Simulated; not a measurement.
# Neighbours in HgS, shell by shell

HgS (space group P3₂21, No. 154); a = 4.140 Å and c = 9.409 Å. This is the relaxed structure, by PBEsol.

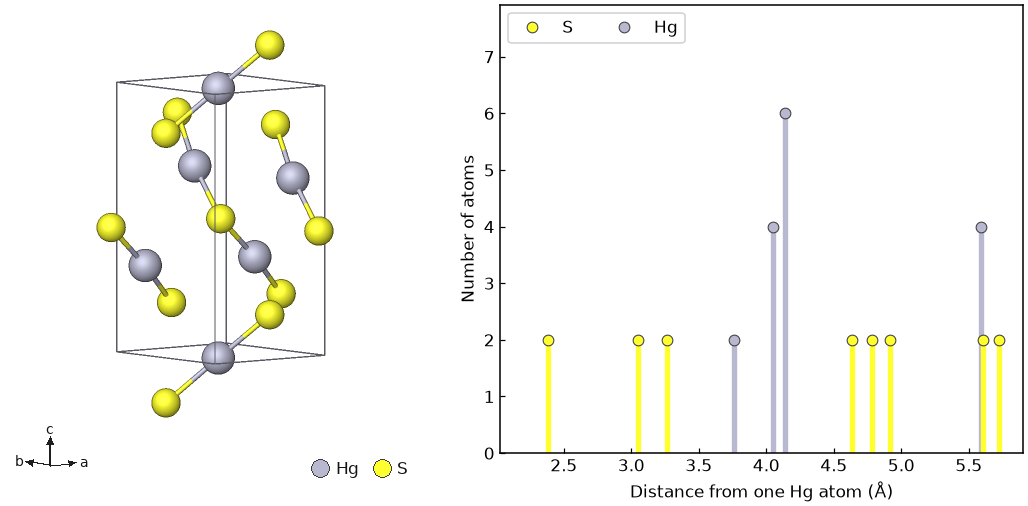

Counting outward from one Hg, the atoms come in shells: 2 S at 2.39 Å, 2 S at 3.05 Å, 2 S at 3.27 Å and 2 Hg at 3.76 Å. A pair distribution function has its peaks at these distances, each broadened by the atoms' motion. The nearest other Hg atoms lie 3.76 Å away, 1.58 times as far as the first shell.

```
distance (Å)  element  atoms
       2.386        S      2
       3.052        S      2
       3.267        S      2
       3.761       Hg      2
       4.050       Hg      4
       4.140       Hg      6
       4.634        S      2
       4.785        S      2
       4.919        S      2
       5.593       Hg      4
       5.606        S      2
       5.727        S      2
```

The run (cell relaxation, PBEsol, HgS, 6 atoms, k-mesh 9×9×4, cutoff 420 eV) took 16 s on 8 threads of Arm Neoverse V2, shared host.
